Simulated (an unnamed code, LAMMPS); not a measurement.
## Mg2+ triflate in trimethyl phosphate and diglyme at 340 K (131 atoms): a reference run and its variants

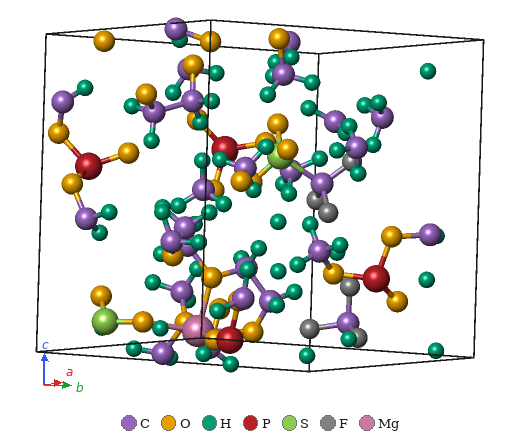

The cell (carbon purple, oxygen orange, hydrogen teal, phosphorus red, sulfur green, fluorine grey, magnesium pink). Bonds to atoms that aren't drawn are left out. Some periodic images of atoms are drawn too.

Density of this cell: 1.22 g/cm³. The cell holds 131 atoms: 26 C, 28 O, 64 H, 4 P, 2 S, 6 F and 1 Mg. Its edges and angles: a = 11.605 Å, b = 11.605 Å, c = 11.605 Å, α = 90.0°, β = 90.0°, γ = 90.0°. 4 trimethyl phosphate, 2 diglyme, 1 Mg2+, 2 triflate placed at random, at 1.22 g/cm³; overlaps pushed apart, then 10 ps at 550 K with divalent ions of Li, Roberts, Chakravorty and Merz (J. Chem. Theory Comput. 9, 2733 (2013)); MMFF94 bonds, angles, torsions, charges and radii (Halgren, J. Comput. Chem. 17, 490 (1996)) in harmonic and 12-6 forms; charges of ions scaled by 0.8. Snapshot after 30 ps at 340 K and fixed volume.

Geometry: as built.

Reference run: Kohn-Sham DFT, PBE+D3(BJ), PAW (set soft_2), plane waves (unnamed code), cutoff 420 eV, Γ point, fixed occupations.

```
r.m.s. force component                           : 0.9835 eV/Å
pressure                                         : 1.018 GPa
gap (highest filled to lowest empty level) : 4.413 eV
SCF cycles                                       : 11
time                                             : 12 s on 8 threads of AMD EPYC 7R43, shared host
```

Variants, in no order:
A. cutoff 600 eV
B. functional LDA (no dispersion)
C. k-mesh 2×2×2

**Question.** Rank the variants by how far their forces lie from the reference's, least first.

C, A, B.

```csv
variant,"Δ force, r.m.s. (meV/Å)",share of r.m.s. force (%)
C. k-mesh 2×2×2,1.46,0.148
A. cutoff 600 eV,4.70,0.478
B. functional LDA (no dispersion),310,31.5
```

[Logs are printed without paths, hosts, clocks, repeated set-up lines and the standing remarks that a program may print on its own settings, such as how far it seeks lower states.]

[Hosts, paths, dates, database ids (printed as entryN), source tags and the programs' standing remarks are cut or masked in the printed files.]

[The MMFF94 radii named for the starting cell were scaled by 0.96; in molecules described by MMFF94, hydrogen bound to N, O or S took a small fixed 12-6 site in their place.]
